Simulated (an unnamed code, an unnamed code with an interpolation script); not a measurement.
# Cs2HfF6 (P-3m1): quasiparticle bands by Wannier interpolation

Aim: the G0W0 bands of Cs2HfF6 (P-3m1) along the symmetry lines, with the gap off the mesh.

Calculated with the unnamed code; LDA, Wannier functions and G0W0, plane waves, PAW.

**1. Set-up**

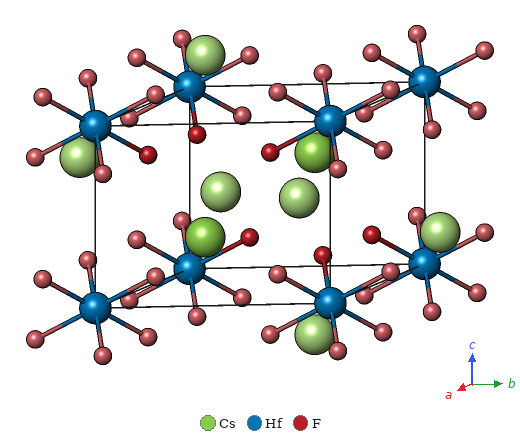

The cell as given, slightly off an axis (caesium green, hafnium blue, fluorine red). Some periodic images of atoms are drawn too.

The cell and positions come from the Crystallography Open Database and are kept as given unless a step says otherwise. Spin-orbit coupling is left out unless a step names it.

**2. LDA bands**

Levels along a band path, at the cheap level, show where the edges lie and whether the meshes to come will hold them.

This step: DFT, LDA, plane waves, PAW; PAW set soft_1.

File input.yaml:

```yaml
crystal:
  lattice:
    - [6.39, 0.0, 0.0]
    - [-3.195, 5.5339023302, 0.0]
    - [0.0, 0.0, 5.0]
  atoms:
    - { symbol: Cs, position: [0.3333333333, 0.6666666667, 0.692] }
    - { symbol: Cs, position: [0.6666666667, 0.3333333333, 0.308] }
    - { symbol: Hf, position: [0.0, 0.0, 0.0] }
    - { symbol: F, position: [0.16, 0.84, 0.198] }
    - { symbol: F, position: [0.16, 0.32, 0.198] }
    - { symbol: F, position: [0.68, 0.84, 0.198] }
    - { symbol: F, position: [0.84, 0.16, 0.802] }
    - { symbol: F, position: [0.32, 0.16, 0.802] }
    - { symbol: F, position: [0.84, 0.68, 0.802] }
kpoints:
  mp_grid: { grid: [6, 6, 4] }
  band_path:
    path:
      - [[0.0, 0.0, 0.0], [0.5, 0.0, 0.0], [0.33333333, 0.33333333, 0.0], [0.0, 0.0, 0.0], [0.0, 0.0, 0.5], [0.5, 0.0, 0.5], [0.33333333, 0.33333333, 0.5], [0.0, 0.0, 0.5]]
      - [[0.5, 0.0, 0.5], [0.5, 0.0, 0.0]]
      - [[0.33333333, 0.33333333, 0.5], [0.33333333, 0.33333333, 0.0]]
    npoints: 10
hamiltonian:
  xc: lda
  pseudopotentials: { kind: paw, paw: { folder: soft_1 }, xc_functional: pbe }
scf:
  occupations: { method: fermi_dirac, width: 0.02 }
  n_extra_bands: 94
output:
  eigenvalues: true
  forces: true
  stress: true
  fatbands: true
  write_density: true
  write_potential: true
  elf: true
  volumetric_format: npy
```

On the command line:

```bash
> dft run input.yaml --threads 2 --pin off --max-ram 92160MiB --backend cuda --events-out ev --progress --plain --runs-dir out --devices 1 --max-vram 13GiB
```

Numbers of over 12 decimals in the logs are rounded to 6 here.

What it wrote:

```text
scf.n_extra_bands = 94 over 43 filled bands (N_el = 86.0): the run solves 137 bands
GPUs: using 1 of 1 available (devices: 1).
Engine: dft, x86_64-unknown-linux-gnu
Pseudopotentials: kind: paw
Pseudopotential: Cs, paw, valence charge 9, recommended cutoff 420 eV (normal), soft_1/Cs.paw
Pseudopotential: Hf, paw, valence charge 26, recommended cutoff 420 eV (normal), soft_1/Hf.paw
Pseudopotential: F, paw, valence charge 7, recommended cutoff 420 eV (normal), soft_1/F.paw
Functional definition: SPW92
  exchange = slater_x
  correlation = pw_c
device memory: the entry about to start is reckoned to put 4.5 GiB on a device that reports 53.8 GiB free (of which the cap on the GPU budget leaves the run 13.0 GiB)
GPU FFT provider: cuFFT
GPU libraries: cuBLAS 13.8.2, cuFFT 12.4.0, cuSOLVER 12.3.4
Crystal: 9 atoms, lattice volume = 176.808 Å³
Basis set: ecut = 420 eV, 3485 PW (Γ)
Bands: 137, of which v1, the nominal top of the filled ones, is band 43 counted from 1 (42 counted from 0)
Symmetry: 12 space group operations
Space group: P-3m1 (ITA 164), of the structure as read, at distance tolerance 5.6e-5 Å
k-points: 24 of 144
Non-local potential: Cs, projectors of the file, l = 0: 3, l = 1: 2, l = 2: 2, l = 3: 2
Non-local potential: Hf, projectors of the file, l = 0: 3, l = 1: 2, l = 2: 2, l = 3: 3
Non-local potential: F, projectors of the file, l = 0: 2, l = 1: 2, l = 2: 1
PAW form: soft (Blöchl's): semilocal exchange-correlation on the pseudo side does not see the compensation charge
PAW frozen core: Cs, regenerated for the run's functional, and the local potential with it (the file was generated under x = pbe(κ = 0.804, μ = 0.219515), c = pbe(β = 0.066725))
PAW frozen core: Hf, regenerated for the run's functional, and the local potential with it (the file was generated under x = pbe(κ = 0.804, μ = 0.219515), c = pbe(β = 0.066725))
PAW frozen core: F, regenerated for the run's functional, and the local potential with it (the file was generated under x = pbe(κ = 0.804, μ = 0.219515), c = pbe(β = 0.066725))
PAW one-centre angular grid: Cs, 194 points (default); XC on 64 Gauss nodes
PAW one-centre angular grid: Hf, 590 points (default); XC on 64 Gauss nodes
PAW one-centre angular grid: F, 110 points (default); XC on 64 Gauss nodes
Initial density: superposition of atomic densities (chi_scale 0.1, normalization cell, long waves kept (reshape's long-wave potential 0.00 eV rms))
Initial wavefunctions: pseudopotential atomic-orbital guess
GPU buffer pool allocated for 72900 grid points (all kernels)
GPU transforms: local potential and band sums: pruned to the plane-wave sphere, on 45×45×36
Functional: x = slater, c = lda
SCF iter   1: F=—  HF=-31283.657671 eV  |F-HF|=—  |Δ(HF+E_count)|=         —  Δρ=2.22e-1  dr2=9.50e1  ethr=3.10e-3  ⟨swp⟩=6.0  Hψ=16652  notcnv=0  defer=1091
preconditioner: auto → Resta (q_TF=auto, 2.419 Å⁻¹)  ε∞=1.7  [insulator: Δε(μ)=2.060 eV  Ē_g=28.997 eV  σ=0.020 eV  W_gap=1.00  n_scr=44 (ndim 8)  ℏωp=24.7 eV  f_vac=0.006  D(μ)=0.00/eV (n_scr^D=0)  ε∞_Penn≈1.7]
SCF iter   2: F=—  HF=-31268.381715 eV  |F-HF|=—  |Δ(HF+E_count)|=    1.53e1  Δρ=8.52e-2  dr2=1.55e1  ethr=3.10e-3  ⟨swp⟩=2.8  Hψ=5050  notcnv=0  defer=2080
SCF iter   3: F=—  HF=-31264.897213 eV  |F-HF|=—  |Δ(HF+E_count)|=    3.48e0  Δρ=2.46e-2  dr2=1.90e0  ethr=3.10e-3  ⟨swp⟩=2.0  Hψ=4705  notcnv=0  defer=2094
SCF iter   4: F=—  HF=-31264.198353 eV  |F-HF|=—  |Δ(HF+E_count)|=   6.99e-1  Δρ=1.52e-2  dr2=5.34e-1  ethr=2.21e-3  ⟨swp⟩=2.0  Hψ=4968  notcnv=0  defer=2094
SCF iter   5: F=—  HF=-31264.040840 eV  |F-HF|=—  |Δ(HF+E_count)|=   1.58e-1  Δρ=3.71e-3  dr2=4.01e-2  ethr=6.21e-4  ⟨swp⟩=3.0  Hψ=2498  notcnv=0  defer=2094
SCF iter   6: F=—  HF=-31264.026741 eV  |F-HF|=—  |Δ(HF+E_count)|=   1.41e-2  Δρ=1.16e-3  dr2=3.56e-3  ethr=4.66e-5  ⟨swp⟩=2.0  Hψ=4689  notcnv=0  defer=2094
SCF iter   7: F=—  HF=-31264.026205 eV  |F-HF|=—  |Δ(HF+E_count)|=   5.36e-4  Δρ=3.19e-4  dr2=3.79e-4  ethr=4.14e-6  ⟨swp⟩=2.0  Hψ=1702  notcnv=0  defer=2094
SCF iter   8: F=—  HF=-31264.026188 eV  |F-HF|=—  |Δ(HF+E_count)|=   1.67e-5  Δρ=8.87e-5  dr2=2.24e-5  ethr=4.41e-7  ⟨swp⟩=2.5  Hψ=1974  notcnv=0  defer=2094
SCF iter   9: F=—  HF=-31264.026257 eV  |F-HF|=—  |Δ(HF+E_count)|=   6.94e-5  Δρ=1.98e-5  dr2=1.48e-6  ethr=2.61e-8  ⟨swp⟩=2.0  Hψ=1457  notcnv=0  defer=2094
SCF iter  10: F=-31264.026257 eV  HF=-31264.026257 eV  |F-HF|=2.13e-8  |Δ(HF+E_count)|=   5.34e-7  Δρ=3.34e-6  dr2=2.71e-8  ethr=1.16e-10  ⟨swp⟩=15.5  Hψ=29013  notcnv=0
SCF 1 converged in 10 iterations: F = -31264.026257 eV  dr2 = 2.71e-8
[...]
device memory: the entry about to start is reckoned to put 3.5 GiB on a device that reports 55.1 GiB free (of which the cap on the GPU budget leaves the run 13.0 GiB)
NSCF: frozen V_eff on 93 k-points
SCF converged after 10 iterations
Free energy (F): -31264.026257 eV
Harris-Foulkes:  -31264.026257 eV  (|F-HF|=2.13e-8)
Internal energy: -31264.026257 eV  (E = F + TS)
E sigma→0 (E₀):  -31264.026257 eV
Fermi energy:    5.074721 eV
--- Per-component energies (eV) ---
  E_band       = -619.648193
  E_kinetic    = 1865.187103
  E_local      = -14980.937575  (includes V_loc(G=0)·N_el)
  E_nonlocal   = 664.562434
  E_hartree    = 6738.370847
  E_xc         = -1070.508102
  E_vxc        = -1113.486765  (∫ρ·V_xc dr)
  E_paw        = -18400.445436  (= ΣΔE_a)
  E_vpaw       = -531.734034  (= ΣTr[D̂ρ^β])
  E_aug_tail   = 0.004229  (compensation charges beyond the density's cutoff)
  E_ewald      = -6083.937474
  E_core_change = 3.677718  (= ΣΔE_core)
  E_smearing   = -0.000000  (= −TS)
  E_closure    = 0.000000  (closes the sum)
  Σ components = -31264.026257   (vs F -31264.026257, Δ=0.00e0)
--- Forces (eV/Å), atoms counted from 1 ---
  atom   1  Cs     0.00000000    -0.00000000     0.05262856
  atom   2  Cs    -0.00000000     0.00000000    -0.05262856
  atom   3  Hf    -0.00000000     0.00000000     0.00000000
  atom   4  F     -0.69675296     0.40227051     0.14691671
  atom   5  F      0.00000000    -0.80454101     0.14691671
  atom   6  F      0.69675296     0.40227051     0.14691671
  atom   7  F      0.69675296    -0.40227051    -0.14691671
  atom   8  F     -0.69675296    -0.40227051    -0.14691671
  atom   9  F     -0.00000000     0.80454101    -0.14691671
  max |Σ_I F_I| component: 2.22e-16 eV/Å
--- Stress (GPa, compression-positive) ---
       -5.770861       0.000000      -0.000000
        0.000000      -5.770861       0.000000
       -0.000000       0.000000      -2.316088
  P = ⅓ Tr σ = -4.6193 GPa (-46.193 kbar)
--- Band table (eV; the first three rows and the last of 24) ---
  k-point 0: bands = [... 39 lower, 1.7860, 1.7860, 1.8126, 1.8318, 8.2371, 9.1902, 9.1902, 9.6122, ... 90 higher]
  k-point 1: bands = [... 39 lower, 1.6853, 1.7759, 1.7759, 1.7957, 8.6032, 9.2449, 9.2449, 10.0140, ... 90 higher]
  k-point 2: bands = [... 39 lower, 1.6971, 1.7278, 1.7278, 1.7563, 8.9856, 9.2997, 9.2997, 10.5566, ... 90 higher]
  k-point 23: bands = [... 39 lower, 1.6132, 1.7423, 1.7477, 1.7477, 9.0991, 9.3897, 9.3897, 11.1969, ... 90 higher]
```

Run time: 21 s. Hardware: 1 × NVIDIA H100 80GB HBM3 (shared by 6 runs) with 2 threads of AMD EPYC 7R13 (Zen 3), shared host; peak memory 1.2 GiB.

This step gave:

```yaml
pressure: -4.619 GPa
filled_bands: 43
gap: 6.382 eV
valence_top_at: k = (0.100, 0.100, 0.000)
conduction_bottom_at: Γ
least_direct_gap: 6.405 eV
```

The gap is indirect, with the least direct gap 0.02 eV higher. The pressure of -5 GPa says that this functional would shrink the cell; it is kept.

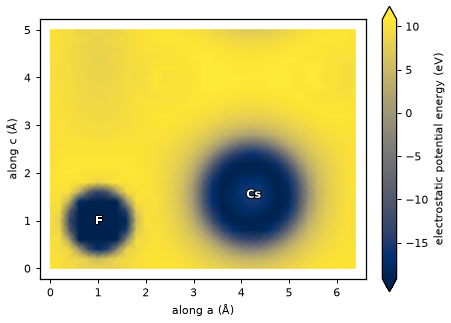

Electrostatic potential energy in the ac plane at fractional y = 0.320, with atoms of Cs and F within 0.2 Å of it. With pseudopotentials it is smooth inside the atoms' cores, unlike the true potential.

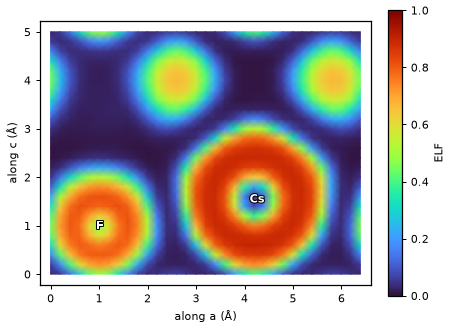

ELF in the ac plane at fractional y = 0.320, with atoms of Cs and F within 0.2 Å of it. It is the smooth field of the valence electrons, not physical close to the nuclei.

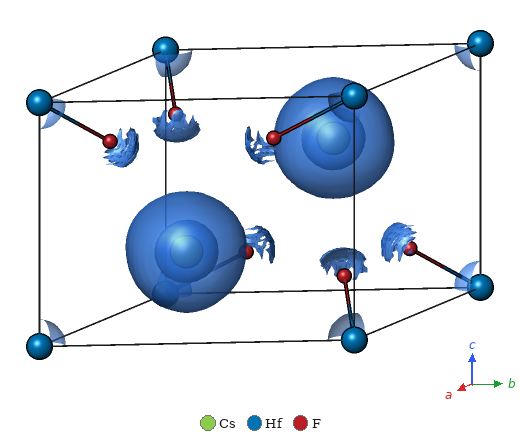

Surface of ELF = 0.82. Bonds to atoms that aren't drawn are left out.

**3. Wannier functions (Cs:6s F:2p Hf:5d) on 12×12×8**

Localised functions give a small Hamiltonian that interpolates between mesh points at no cost.

This step: maximally localised Wannier functions, LDA, plane waves, PAW; PAW set soft_1.

input.yaml, the sections that differ from step 2:

```yaml
kpoints:
  mp_grid: { grid: [6, 6, 4] }
scf:
  occupations: { method: fixed }
  n_extra_bands: 94
output:
  wannier:
    kmesh: [12, 12, 8]
    projections:
      - { species: Cs, l: s, shell: 6 }
      - { species: F, l: p, shell: 2 }
      - { species: Hf, l: d, shell: 5 }
    minimise: true
    write_hr: true
    seedname: w
    conv_tol: 1.0e-06
    max_iter: 20000
    stability_check: false
    disentanglement:
      window: [-0.63, 16.23]
      frozen_window: [-0.63, 10.84]
      conv_tol: 1.0e-08
# crystal, hamiltonian: as in step 2
```

What it wrote:

```text
[...]
GPUs: using 1 of 1 available (devices: 1).
[...]
GPU FFT provider: cuFFT
GPU libraries: cuBLAS 13.8.2, cuFFT 12.4.0, cuSOLVER 12.3.4
Crystal: 9 atoms, lattice volume = 176.808 Å³
Basis set: ecut = 420 eV, 3485 PW (Γ)
Bands: 137, of which v1, the nominal top of the filled ones, is band 43 counted from 1 (42 counted from 0)
Symmetry: 12 space group operations
[...]
k-points: 24 of 144
[...]
GPU buffer pool allocated for 72900 grid points (all kernels)
[...]
SCF iter   1: F=—  HF=-31283.658021 eV  |F-HF|=—  |Δ(HF+E_count)|=         —  Δρ=2.22e-1  dr2=9.51e1  ethr=3.10e-3  ⟨swp⟩=4.7  Hψ=11253  notcnv=0  defer=2183
[...]
SCF iter  11: F=-31264.026257 eV  HF=-31264.026257 eV  |F-HF|=2.33e-10  |Δ(HF+E_count)|=   1.07e-9  Δρ=6.11e-7  dr2=5.89e-10  ethr=3.30e-11  ⟨swp⟩=1.0  Hψ=5208  notcnv=0
SCF 1 converged in 11 iterations: F = -31264.026257 eV  dr2 = 5.89e-10
[...]
NSCF: frozen V_eff on 24 k-points
the band table was solved once the SCF had ended and its energy, with any forces and stress, was formed, with the checks that follow a solve (11251 applications of the Hamiltonian). They found nothing against the state; the energy, forces and stress were not computed again (output.eigenvalues in the input reference)
[...]
the Wannier pass solved 134 of the 1152 points of its mesh, and has the states at the others by symmetry: states obtained by the crystal's operations at points that were solved too leave a residual of 3.42e-13 eV (read by the count's bands and the next), within 1.11e-5 eV
SCF converged after 11 iterations
Free energy (F): -31264.026257 eV
[...]
Internal energy: -31264.026257 eV  (E = F + TS)
E sigma→0 (E₀):  -31264.026257 eV
Fermi energy:    1.852688 eV
[...]
--- Band table (eV; the first three rows and the last of 24) ---
  k-point 0: bands = [... 39 lower, 1.7861, 1.7861, 1.8126, 1.8318, 8.2371, 9.1901, 9.1901, 9.6121, ... 90 higher]
  k-point 1: bands = [... 39 lower, 1.6853, 1.7759, 1.7759, 1.7957, 8.6031, 9.2448, 9.2448, 10.0140, ... 90 higher]
  k-point 2: bands = [... 39 lower, 1.6972, 1.7278, 1.7278, 1.7563, 8.9854, 9.2996, 9.2996, 10.5566, ... 90 higher]
  k-point 23: bands = [... 39 lower, 1.6133, 1.7423, 1.7477, 1.7477, 9.0990, 9.3895, 9.3895, 11.1969, ... 90 higher]
Wannier search: line search 1 of at most 20000: gauge-dependent spread (as the search counts it) 48.5028551 Å², largest recent change 9.8e0 Å² against conv_tol 1.0e-6 Å², 0 stops escaped
[...]
WARN: <dir> 2600 periodic images of 2576 elements of H(R) lie 4.88e-4 to 1.95e-3 Å beyond their element's nearest image, near the 9.77e-4 Å window within which an element is shared among its images; whether they share it moves the interpolated H(k) by 1.3e-3 eV (Frobenius norm, root mean square over the Brillouin zone); at the model's own mesh points H(k) does not change
```

Wall time 2.5 min (1 × NVIDIA H100 80GB HBM3 (shared by 6 runs) with 2 threads); peak memory 4 GiB.

Numbers from this step:

```yaml
gauge_invariant_spread: 49.71 Å²
diagonal_spread: 0.3094 Å²
off_diagonal_spread: 2.154 Å²
total_spread: 52.18 Å²
least_projectability: 1.87e-6
localisation_steps: 124
disentanglement_steps: 8095
r_m_s_interpolation_error: 1.50e-4 eV
r_m_s_error_near_the_gap: 1.61e-4 eV
```

Near the gap the model misses directly solved bands by 0.2 meV r.m.s. and by 5 meV at most in the window tested. This tests the starting bands, not the corrections carried with them.

Wannier functions, by row:

| function | x (Å) | y (Å) | z (Å) | spread (Å²) | nearest atom | distance (Å) |
| --- | --- | --- | --- | --- | --- | --- |
| 1 | 3.177 | 5.544 | 2.98 | 9.654 | Hf3 | 2.02 |
| 2 | 3.178 | 1.855 | 1.572 | 10.21 | Cs2 | 0.038 |
| 3 | -1.583 | 4.603 | 1.111 | 1.369 | F4 | 0.151 |
| 4 | -1.673 | 4.655 | 1.005 | 1.233 | F4 | 0.02 |
| 5 | -1.604 | 4.615 | 0.89 | 1.012 | F4 | 0.12 |
| 6 | 0 | 1.861 | 1.111 | 1.369 | F5 | 0.151 |
| 7 | 0 | 1.758 | 1.005 | 1.234 | F5 | 0.02 |
| 8 | 0 | 1.837 | 0.89 | 1.012 | F5 | 0.12 |
| 9 | 1.583 | 4.603 | 1.111 | 1.369 | F6 | 0.151 |
| 10 | 1.673 | 4.655 | 1.005 | 1.234 | F6 | 0.02 |
| 11 | 1.604 | 4.615 | 0.89 | 1.012 | F6 | 0.12 |
| 12 | 4.799 | 0.918 | 4.117 | 1.043 | F7 | 0.126 |
| 13 | 4.864 | 0.881 | 3.993 | 1.271 | F7 | 0.019 |
| 14 | 4.776 | 0.932 | 3.886 | 1.357 | F7 | 0.155 |
| 15 | 1.591 | 0.918 | 4.117 | 1.042 | F8 | 0.125 |
| 16 | 1.526 | 0.881 | 3.993 | 1.271 | F8 | 0.019 |
| 17 | 1.614 | 0.932 | 3.887 | 1.355 | F8 | 0.154 |
| 18 | 3.195 | 3.671 | 3.887 | 1.355 | F9 | 0.154 |
| 19 | 3.195 | 3.772 | 3.993 | 1.271 | F9 | 0.019 |
| 20 | 3.195 | 3.697 | 4.117 | 1.042 | F9 | 0.125 |
| 21 | -0.001 | -0.001 | 0.042 | 2.213 | Hf3 | 0.042 |
| 22 | 0.001 | -0.003 | -0.009 | 2.031 | Hf3 | 0.009 |
| 23 | 0 | 0.004 | -0.009 | 2.037 | Hf3 | 0.01 |
| 24 | 0 | -0.003 | 0.01 | 2.088 | Hf3 | 0.01 |
| 25 | 0 | 0.003 | 0.01 | 2.094 | Hf3 | 0.01 |

Frozen up to 8.98 eV; above it the model need not follow the bands. The electronic bands at the labelled points (eV, zero at the valence-band top):

| point | band 40 | band 41 | band 42 | band 43 | band 44 | band 45 | band 46 | band 47 |
| --- | --- | --- | --- | --- | --- | --- | --- | --- |
| Γ | -0.07 | -0.07 | -0.04 | -0.02 | 6.38 | 7.34 | 7.34 | 7.76 |
| M | -0.15 | -0.15 | -0.11 | -0.11 | 6.73 | 7.49 | 7.60 | 9.10 |
| K | -0.24 | -0.12 | -0.12 | -0.11 | 6.74 | 7.56 | 7.56 | 9.15 |
| Γ | -0.07 | -0.07 | -0.04 | -0.02 | 6.38 | 7.34 | 7.34 | 7.76 |
| A | -0.16 | -0.13 | -0.13 | -0.10 | 7.13 | 7.44 | 7.44 | 8.70 |
| L | -0.21 | -0.18 | -0.15 | -0.04 | 7.21 | 7.49 | 7.56 | 9.16 |
| H | -0.24 | -0.11 | -0.11 | -0.11 | 7.24 | 7.53 | 7.53 | 9.42 |
| A | -0.16 | -0.13 | -0.13 | -0.10 | 7.13 | 7.44 | 7.44 | 8.70 |
| jump to L | -0.21 | -0.18 | -0.15 | -0.04 | 7.21 | 7.49 | 7.56 | 9.16 |
| M | -0.15 | -0.15 | -0.11 | -0.11 | 6.73 | 7.49 | 7.60 | 9.10 |
| jump to H | -0.24 | -0.11 | -0.11 | -0.11 | 7.24 | 7.53 | 7.53 | 9.42 |
| K | -0.24 | -0.12 | -0.12 | -0.11 | 6.74 | 7.56 | 7.56 | 9.15 |

The same for Kohn-Sham, solved directly:

| point | band 40 | band 41 | band 42 | band 43 | band 44 | band 45 | band 46 | band 47 |
| --- | --- | --- | --- | --- | --- | --- | --- | --- |
| Γ | -0.07 | -0.07 | -0.04 | -0.02 | 6.38 | 7.34 | 7.34 | 7.76 |
| M | -0.15 | -0.15 | -0.11 | -0.11 | 6.73 | 7.49 | 7.60 | 9.06 |
| K | -0.24 | -0.12 | -0.12 | -0.11 | 6.74 | 7.56 | 7.56 | 9.02 |
| Γ | -0.07 | -0.07 | -0.04 | -0.02 | 6.38 | 7.34 | 7.34 | 7.76 |
| A | -0.16 | -0.13 | -0.13 | -0.10 | 7.13 | 7.44 | 7.44 | 8.70 |
| L | -0.21 | -0.18 | -0.15 | -0.04 | 7.22 | 7.49 | 7.56 | 9.07 |
| H | -0.24 | -0.11 | -0.11 | -0.11 | 7.24 | 7.53 | 7.53 | 9.34 |
| A | -0.16 | -0.13 | -0.13 | -0.10 | 7.13 | 7.44 | 7.44 | 8.70 |
| L | -0.21 | -0.18 | -0.15 | -0.04 | 7.22 | 7.49 | 7.56 | 9.07 |
| M | -0.15 | -0.15 | -0.11 | -0.11 | 6.73 | 7.49 | 7.60 | 9.06 |
| H | -0.24 | -0.11 | -0.11 | -0.11 | 7.24 | 7.53 | 7.53 | 9.34 |
| K | -0.24 | -0.12 | -0.12 | -0.11 | 6.74 | 7.56 | 7.56 | 9.02 |

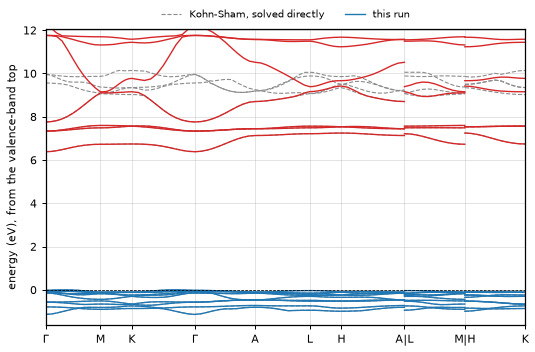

Electronic bands along the path; lines of filled and empty bands in two colours; dashed: Kohn-Sham, solved directly.

(Part 1 of 2 ends here.)

[Paths, hosts, dates, memory and timing lines, banners, echoed tables and standing remarks are left out of the program output.]

[Logs are printed without paths, hosts, clocks, repeated set-up lines and the standing remarks that a program may print on its own settings, such as how far it seeks lower states.]

[Runs of the session that timed out or met a known fault of the program may be left out.]

[Hosts, paths, dates, database ids (printed as entryN), source tags and the programs' standing remarks are cut or masked in the printed files.]
